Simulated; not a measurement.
# CaO (Fm-3m): V_O, q = −1, part 2 of 2

Aim: the structure, spin and electronic states of V_O in CaO (Fm-3m) with charge −1. The model is a cell of 64 host atoms with 1 O taken out.

Plane-wave PAW DFT, r2SCAN; relaxation and single points of a defect supercell at fixed charge in a uniform background.

So far: The starting structure; Relaxation, r2SCAN.

### 2. Relaxation, r2SCAN (continued)

Level of this step: plane-wave PAW DFT, r2SCAN; relaxation of all atoms of a defect supercell at fixed charge in a uniform background; PAW set soft_1.

The steps of the relaxation:

| step | energy less that of the first step (eV) | largest force component (eV/Å) |
| --- | --- | --- |
| 1 | 0.0000 | 0.8205 |
| 2 | 0.1300 | 1.2495 |
| 3 | -0.7995 | 0.0569 |
| 4 | -0.8014 | 0.0146 |

Relaxation step 2 was tried and not accepted.

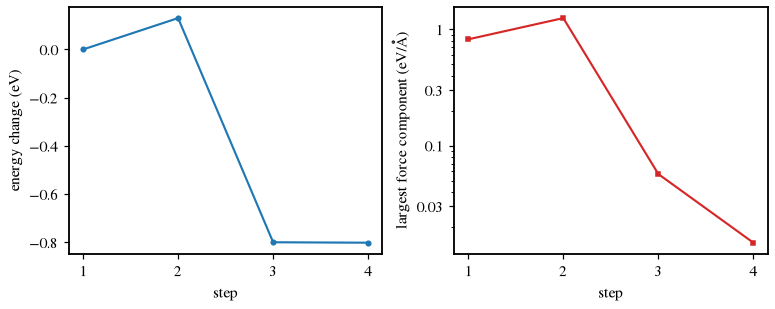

Energy and largest force along the relaxation.

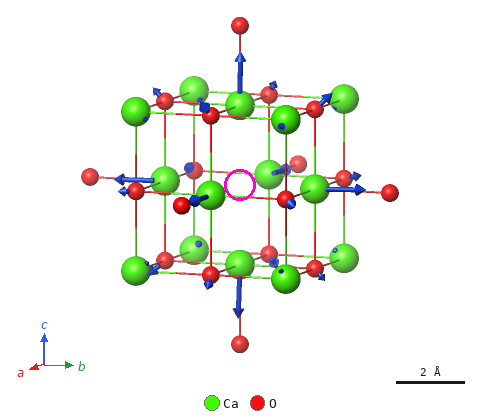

Displacements in the relaxation from the typed sites near the centre, exaggerated, the mean shift taken out; the longest in the cell stands for 0.05 Å. A ring marks the centre wherever it is empty.

The atoms that moved most (Å, from the sites as typed, ahead of the random displacement, the mean shift of all atoms taken out):

| atom | dx | dy | dz | length |
| --- | --- | --- | --- | --- |
| Ca12 | -0.001 | -0.052 | -0.001 | 0.052 |
| Ca56 | 0.052 | 0.000 | 0.000 | 0.052 |
| Ca25 | -0.052 | 0.000 | -0.001 | 0.052 |
| Ca27 | 0.002 | 0.001 | 0.052 | 0.052 |
| Ca19 | 0.000 | -0.002 | -0.052 | 0.052 |
| Ca28 | -0.001 | 0.051 | 0.002 | 0.051 |
| O31 | -0.005 | 0.014 | 0.014 | 0.021 |
| O60 | 0.015 | -0.004 | 0.014 | 0.021 |

The largest force component ends at 0.0146 eV/Å, within the tolerance of 0.02 eV/Å. The energy fell by 0.80 eV, counted from the randomly displaced start.

The atoms nearest to the centre after the run:

| atom | distance (Å) |
| --- | --- |
| Ca28 | 2.445 |
| Ca56 | 2.447 |
| Ca19 | 2.449 |
| Ca27 | 2.449 |
| Ca25 | 2.452 |
| Ca12 | 2.455 |
| O24 | 3.398 |
| O61 | 3.403 |
| O52 | 3.403 |
| O30 | 3.405 |
| O29 | 3.405 |
| O45 | 3.407 |
| O16 | 3.408 |
| O31 | 3.408 |
| O60 | 3.409 |
| O21 | 3.411 |

### 3. Single point on the relaxed structure

Defect states can disperse in a cell of this size, so the energy is taken again at a 2×2×2 shifted mesh, on the relaxed structure. This run also reports how far each state near the gap is spread, and the spin density at the nuclei.

The sampling is now a 2×2×2 shifted mesh.

qm1_M1.point/input.yaml

```yaml
crystal:
  checkpoint: "../qm1_M1.relax.run"
  host: checkpoint
total_charge: -1
basis:
  ecutwfc: 500
  xc_grid: 2
hamiltonian:
  xc: r2scan
  pseudopotentials: { kind: paw, paw: { folder: soft_1 } }
kpoints:
  mp_grid: { grid: [2, 2, 2], shift: [0.5, 0.5, 0.5] }
magnetization:
  spin_polarized: true
  initial_magnetization: 1
  spin_locking: { lock_magnetization: hard }
scf:
  occupations: { method: fermi_dirac, width: 0.01 }
  max_iter: 100
output:
  forces: true
  eigenvalues: true
  charged_corrections:
    epsilon: 3.85
    static_epsilon: 16.67
    defect_position: [0.25, 0.5, 0.5]
  eigenstates: { localisation: true }
  populations: true
  efg: {}
checkpoint:
  read: "../qm1_M1.relax.run"
  write: "../qm1_M1.point.run"
  compress: false
  write_wavefunctions: false
  write_every: 100000
```

Started as:

```sh
dft run input.yaml --threads 4 --pin off --max-ram 15073MiB --backend cpu --events-out ev --progress --plain --runs-dir out
```

Numbers of over 12 decimals in the logs are rounded to 6 here.

Output:

```text
[...]
crystal.checkpoint: the structure is that of <dir>, a `relax` run, at its step 4: its result, under r2scan at a charge of -1 e; 63 atoms read, 0 with a starting moment; crystal.structure_sha256 for this input is
[...]
Crystal: 63 atoms, lattice volume = 882.186 Å³
Basis set: ecut = 500 eV, 22335 PW (Γ), exchange–correlation on 144×144×144 points (8 copies of the dense FFT grid, shifted against one another)
Bands: 317, of which v1, the nominal top of the filled ones, is band 254 counted from 1 (253 counted from 0)
Symmetry: 1 space group operations
[...]
k-points: 4 of 8 (time reversal used)
[...]
Stability of the state it starts from, as read at its close in the collinear treatment: not read, because the mixer in use, unlike msr1, does not test its closes by its own steps (another_mixer); its run was given moments
Starting moments: Σ|m| = 1 μB on 63 of 63 sites; this step starts from the density that it was given
[...]
SCF iter   1: F=—  HF=-76025.724882 eV  |F-HF|=—  |Δ(HF+E_count)|=         —  Δρ=6.90e-4 (↑6.90e-4 ↓6.11e-5)  dr2=7.82e-3  dr2_τ=4.38e-5  dr2_m=1.01e-3  M=1.000 μB ∫|m|=1.104 μB  β_m=1.20  ethr=1.50e-6  ⟨swp⟩=24.0  Hψ=36561  notcnv=0  defer=139
[...]
spin=Collinear: Kerker preconditioning applied to the charge; magnetization (m = ρ↑ − ρ↓) channel mixes plain (no charge-response kernel on spin).
SCF iter   2: F=—  HF=-76025.733646 eV  |F-HF|=—  |Δ(HF+E_count)|=   8.76e-3  Δρ=6.50e-4 (↑6.50e-4 ↓2.89e-4)  dr2=1.38e-2  dr2_τ=2.80e-5  dr2_m=2.97e-4  M=1.000 μB ∫|m|=1.097 μB  β_m=1.20  ethr=1.50e-6  ⟨swp⟩=3.1  Hψ=4870  notcnv=0  defer=402  κ⁻¹=1.0e0(r=1)
[...]
SCF iter  13: F=-76025.735650 eV  HF=-76025.735650 eV  |F-HF|=2.90e-9  |Δ(HF+E_count)|=   9.72e-9  Δρ=7.25e-7 (↑7.16e-7 ↓7.25e-7)  dr2=1.42e-8  dr2_τ=2.40e-10  dr2_m=1.06e-10  M=1.000 μB ∫|m|=1.093 μB  ethr=9.51e-12  ⟨swp⟩=3.0  Hψ=4791  notcnv=0
SCF 1 converged in 13 iterations: F = -76025.735650 eV  dr2 = 1.42e-8
[...]
this state was not tested for a lower state beside it, because the mixer in use, unlike msr1, does not test its closes by its own steps (another_mixer; see scf.mixing.algorithm and scf.lower_state_search)
SCF converged after 13 iterations
Magnetization: 1.0000 μB (254.0000 up, 253.0000 down)
Absolute magnetization: 1.0938 μB (∫|ρ↑−ρ↓|, with the PAW one-centre terms)
[...]
Per-site moments (μB) at R_I (Å): [(0.010923, 0.988409), (0.011500, 0.987954), (0.012086, 0.982910), [... 60 left out ...]
Free energy (F): -76025.735650 eV
[...]
Internal energy: -76025.724759 eV  (E = F + TS)
E sigma→0 (E₀):  -76025.730204 eV
Entropy (-TS):   -0.010891 eV (-0.173 meV/atom)
Fermi energy:    11.985957 (↑ 11.987817, ↓ 11.298445) eV
[...]
--- Forces (eV/Å), atoms counted from 1 ---
  atom   1  Ca    -0.00468330     0.00482290     0.00451126
  atom   2  Ca    -0.02467513    -0.02054572    -0.02130506
  [... 9 atoms left out ...]
  atom  12  Ca     0.01544184    -0.01304540     0.01703951
  [... 6 atoms left out ...]
  atom  19  Ca     0.01279105     0.02614489    -0.01358033
  [... 4 atoms left out ...]
  atom  24  O     -0.01102492     0.00921308    -0.00842415
  atom  25  Ca    -0.01415854     0.01031366     0.01783343
  [... 1 atom left out ...]
  atom  27  Ca    -0.02229390    -0.01435619     0.01494721
  atom  28  Ca    -0.00069825     0.01421834    -0.02107781
  [... 1 atom left out ...]
  atom  30  O      0.00833482    -0.00459064    -0.01200925
  [... 21 atoms left out ...]
  atom  52  O     -0.00295276    -0.00784911     0.00409374
  [... 3 atoms left out ...]
  atom  56  Ca     0.01098131    -0.00664939    -0.01084344
  [... 4 atoms left out ...]
  atom  61  O     -0.01859147    -0.01916336     0.03875135
  [... 2 atoms left out ...]
  max |Σ_I F_I| component: 1.71e-1 eV/Å
--- PAW observables at the nuclei: V_zz in 10²¹ V/m², potentials from the cell's mean, atoms counted from 1 ---
  [... 22 lines on atoms farther from the defect left out ...]
  atom  12  Ca V_zz =    +0.179898   η = 0.1043   by run symmetry: allowed
            electrostatic potential = -2216.675368 V   contact ρ = 41614.902984 e/Å³   contact ρ_s (e/Å³): all electrons -0.007044, valence +0.014627
  [... 12 lines on atoms farther from the defect left out ...]
  atom  19  Ca V_zz =    +0.192558   η = 0.0830   by run symmetry: allowed
[...]
atom  24  O  V_zz =    +0.085807   η = 0.4311   by run symmetry: allowed
[...]
atom  25  Ca V_zz =    +0.199110   η = 0.0203   by run symmetry: allowed
[...]
atom  27  Ca V_zz =    +0.177819   η = 0.3676   by run symmetry: allowed
[...]
atom  28  Ca V_zz =    +0.191734   η = 0.3774   by run symmetry: allowed
[...]
atom  30  O  V_zz =    +0.085704   η = 0.1579   by run symmetry: allowed
[...]
atom  52  O  V_zz =    +0.086098   η = 0.2948   by run symmetry: allowed
[...]
atom  56  Ca V_zz =    +0.165100   η = 0.3302   by run symmetry: allowed
[...]
atom  61  O  V_zz =    +0.087208   η = 0.5020   by run symmetry: allowed
[...]
--- Charged-cell corrections in eV (Makov–Payne, q = -1.000 e, ε = 3.850 of the electrons, 16.670 with the ions) ---
[...]
E_corr1          = +0.553239  (monopole, q²α_M/2εL)
  F Makov-Payne    = n/a  (the rows are of the electrons' constant alone; dft place-levels tells what screens the charge)
[...]
--- Band table (eV; the first three rows and the last of 8) ---
[...]
[... further k-points left out ...]
--- Löwdin populations: 63 sites ---
  site symbol       q [e]    m [muB]
     0     Ca      8.3390     0.0007
     1     Ca      8.3398     0.0008
  [... 9 atoms left out ...]
    11     Ca      8.4839     0.0024
  [... 6 atoms left out ...]
    18     Ca      8.4837     0.0024
  [... 4 atoms left out ...]
    23      O      7.3763    -0.0017
    24     Ca      8.4837     0.0024
  [... 1 atom left out ...]
    26     Ca      8.4839     0.0024
    27     Ca      8.4836     0.0024
  [... 1 atom left out ...]
    29      O      7.3765    -0.0017
  [... 21 atoms left out ...]
    51      O      7.3764    -0.0017
  [... 3 atoms left out ...]
    55     Ca      8.4837     0.0024
  [... 4 atoms left out ...]
    60      O      7.3765    -0.0017
  [... 2 atoms left out ...]
  spilling = 0.021193 (of n_electrons = 507.000000)
```

Run time: 6.4 min. Hardware: 4 threads of Arm Neoverse V2, shared host; peak memory 6.8 GiB.

Reading the cycles: dr2 is the Hartree energy of the density residual (eV), the measure of convergence; HF is the Harris–Foulkes estimate of the energy, which meets the free energy F at convergence.

Under r2SCAN at a 2×2×2 shifted mesh the largest force component on this structure is 0.04 eV/Å.

States next to the filling edge at the first k-point, on the run's own zero (eigenstates.tsv). The participation number counts the atoms that a state is spread over, of 63; bands count from 0.

| spin | band | energy (eV) | occupation | participation | largest share on | share |
| --- | --- | --- | --- | --- | --- | --- |
| down | 247 | 6.924 | 1.00 | 27.1 | O63 | 0.06 |
| down | 248 | 6.925 | 1.00 | 27.0 | O6 | 0.07 |
| down | 249 | 6.942 | 1.00 | 30.8 | O47 | 0.05 |
| down | 250 | 7.087 | 1.00 | 32.1 | O36 | 0.04 |
| down | 251 | 7.088 | 1.00 | 32.1 | O53 | 0.04 |
| down | 252 | 10.583 | 1.00 | 8.3 | Ca12 | 0.14 |
| down | 253 | 12.013 | 0.00 | 53.4 | Ca27 | 0.03 |
| down | 254 | 12.050 | 0.00 | 54.9 | Ca4 | 0.02 |
| down | 255 | 12.051 | 0.00 | 54.9 | Ca17 | 0.02 |
| down | 256 | 12.541 | 0.00 | 51.9 | Ca56 | 0.03 |
| down | 257 | 12.560 | 0.00 | 52.9 | Ca19 | 0.03 |
| up | 248 | 6.924 | 1.00 | 27.0 | O6 | 0.07 |
| up | 249 | 6.941 | 1.00 | 30.8 | O47 | 0.05 |
| up | 250 | 7.087 | 1.00 | 32.1 | O36 | 0.04 |
| up | 251 | 7.087 | 1.00 | 32.2 | O44 | 0.04 |
| up | 252 | 10.552 | 1.00 | 8.3 | Ca12 | 0.14 |
| up | 253 | 11.971 | 0.84 | 53.1 | Ca27 | 0.03 |
| up | 254 | 12.011 | 0.09 | 54.9 | Ca25 | 0.02 |
| up | 255 | 12.011 | 0.09 | 54.9 | Ca12 | 0.02 |
| up | 256 | 12.499 | 0.00 | 51.9 | Ca56 | 0.03 |
| up | 257 | 12.521 | 0.00 | 52.9 | Ca19 | 0.03 |
| up | 258 | 12.522 | 0.00 | 52.9 | Ca43 | 0.03 |

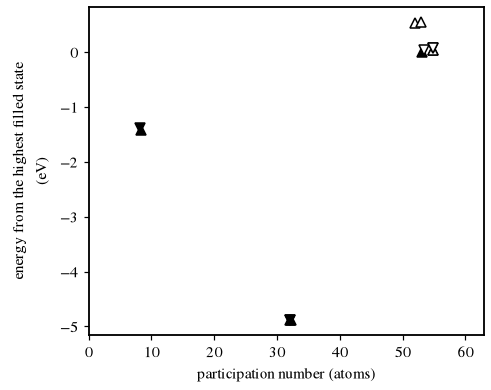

States next to the filling edge at the first k-point: energy against spread. Filled marks are occupied, open marks empty; triangles up and down are the spins.

Valence electrons by atom (Löwdin), nearest atoms first, with the excess over far atoms of the same element, which can also hold differences between inequivalent host sites (the log counts sites from 0):

| atom | distance from the centre (Å) | electrons | excess |
| --- | --- | --- | --- |
| Ca28 | 2.44 | 8.484 | 0.146 |
| Ca56 | 2.45 | 8.484 | 0.146 |
| Ca19 | 2.45 | 8.484 | 0.146 |
| Ca27 | 2.45 | 8.484 | 0.146 |
| Ca25 | 2.45 | 8.484 | 0.146 |
| Ca12 | 2.45 | 8.484 | 0.146 |
| O24 | 3.40 | 7.376 | 0.007 |
| O61 | 3.40 | 7.377 | 0.007 |

The atoms' spheres hold 0.37 of the 1 μB, none over 0.02 μB.

Isotropic hyperfine couplings from the contact spin densities (Fermi contact term with core polarisation, no dipolar part), the largest:

| atom | isotope | distance from the centre (Å) | contact spin density (e/Å³) | A (MHz) |
| --- | --- | --- | --- | --- |
| Ca4 | 43Ca | 5.37 | -0.0294 | 1.3 |
| Ca9 | 43Ca | 5.36 | -0.0294 | 1.3 |
| Ca17 | 43Ca | 5.37 | -0.0294 | 1.3 |
| Ca48 | 43Ca | 5.36 | -0.0294 | 1.3 |
| Ca50 | 43Ca | 5.36 | -0.0294 | 1.3 |
| Ca58 | 43Ca | 5.36 | -0.0294 | 1.3 |
| Ca20 | 43Ca | 5.36 | -0.0294 | 1.3 |
| Ca43 | 43Ca | 5.37 | -0.0294 | 1.3 |
| Ca59 | 43Ca | 5.36 | -0.0294 | 1.3 |
| Ca3 | 43Ca | 5.36 | -0.0294 | 1.3 |

From the caveats of place-levels on the r2SCAN run of this state at a 2×2×2 shifted mesh, each cut to its opening words:

- charge −1 (1 μB): it parts from the run at its places by a charge that spreads by about 3.9 Å along one vector (1.7 Å or more is wide), by its potential at epsilon 3.85, taken [...]
- charge −1 (1 μB): a band-filling correction moves a carrier to the host's band edge, which changes its energy by -0.514 eV
- charge −1 (1 μB): flagged: stability check not made

### 4. Results

| Quantity | Value |
| --- | --- |
| charge | −1 |
| total moment | 1.00 μB, locked in the input |
| energy gained in the first finished relaxation of this state as set up | 0.80 eV, from the randomly displaced start |
| largest displacement from the ideal sites | 0.05 Å |
| atoms nearest to the centre | Ca 2.44, Ca 2.45, Ca 2.45, Ca 2.45, Ca 2.45, Ca 2.45 Å |
| states at the filling edge | filled in part |

**Reading.** At charge −1 the cell relaxes by 0.80 eV from its start (a figure that depends in part on that start) in its first finished relaxation; after the last one (r2SCAN) atoms stand up to 0.05 Å from the ideal sites. place-levels (r2SCAN) holds charge −1 at 1 μB, and puts (0/−1) at 4.21 eV (with band filling) above the valence top, with a gap of 4.20 eV. The energy fell by 0.801 eV from the randomly displaced start; against the sites as typed, Ca12 ends farthest off, by 0.05 Å, once the mean shift is taken out. Against a neutral run at the same places, place-levels reads the difference in charge as wide (3.85 Å where it is widest against the cell, wide from 1.66 Å); the carrier so read can be that of either run. Under r2SCAN at a 2×2×2 shifted mesh, some levels at the filling edge are filled in part, under a smearing of 0.01 eV. Under r2SCAN at a 2×2×2 shifted mesh, the place-levels run that reads this state adds a band-filling term of -0.51 eV, which it does where it finds carriers beyond a band edge of the host. Under r2SCAN the spin or a carrier reads as spread out; as far as it is, those hyperfine couplings shrink as the cell grows and aren't those of a centre alone. Limits: r2SCAN makes the gap too small and tends to spread out bound carriers.

[Logs are printed without paths, hosts, clocks, repeated set-up lines and the standing remarks that a program may print on its own settings, such as how far it seeks lower states.]

[Hosts, paths, dates, database ids (printed as entryN), source tags and the programs' standing remarks are cut or masked in the printed files.]

[A defect's name tells the site on which it was built; relaxed atoms can leave that site.]

[For some hosts the program warned that the k-mesh of the response run may be too coarse for force constants and the static dielectric constant; such warnings are not shown here.]
